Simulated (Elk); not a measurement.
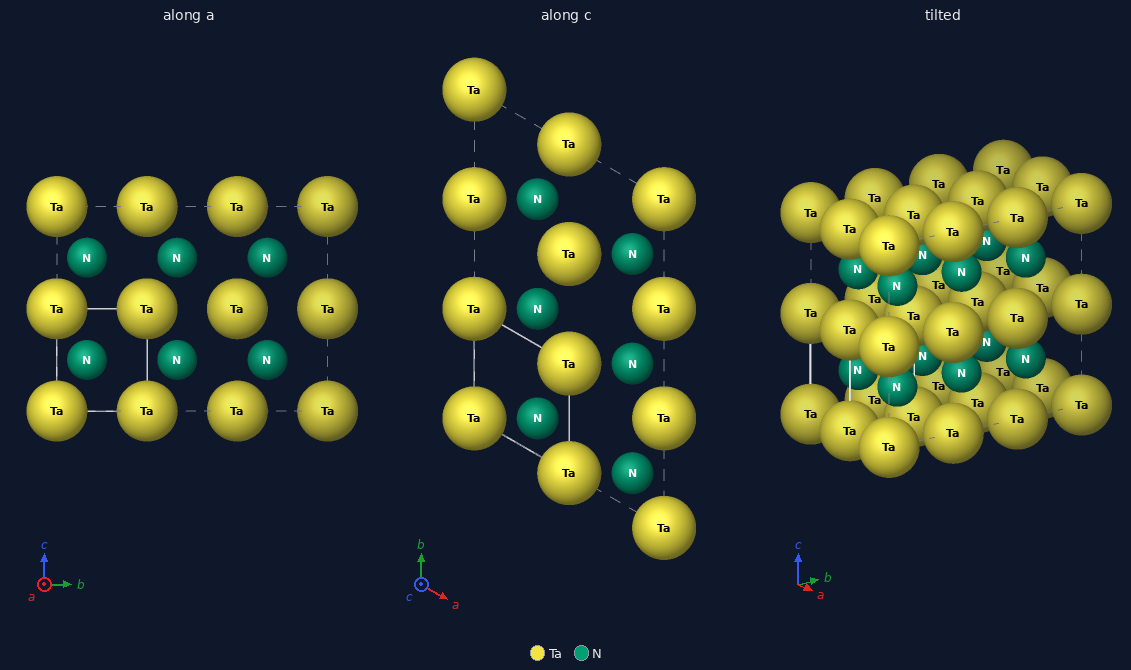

This spheres-only model is shown along the a axis, along the c axis and slightly off an axis. The solid frame is a single conventional unit cell within a 2×3×2 block. Cell: a = 2.938 Å, b = 2.938 Å, c = 2.883 Å, α = 90.00°, β = 90.00°, γ = 120.00°.

What can be read from this drawing?

The structure is one of TaN. The atoms follow space group P-6m2 (No. 187); the Bravais lattice is primitive hexagonal. This arrangement goes by the name tungsten carbide (WC) type. Cell content 1 Ta, 1 N; Z = 1. The Ta atoms are each bonded to eight Ta and six N (about 2.9 Å to Ta, 2.2 Å to N). The coordination shell of N holds six Ta in a trigonal prismatic arrangement at about 2.2 Å.

Provenance: a structure as deposited in the Crystallography Open Database. Earlier steps of the study may have refined or changed the cell and positions. It was set up as input for a calculation with Elk.

A run of the Elk calculation behind this (2 atoms in its input) lasted 13 min of wall time on one thread of Arm Neoverse N1. Launch command: `OMP_NUM_THREADS=1 elk`. The host was shared, so the time is rough.
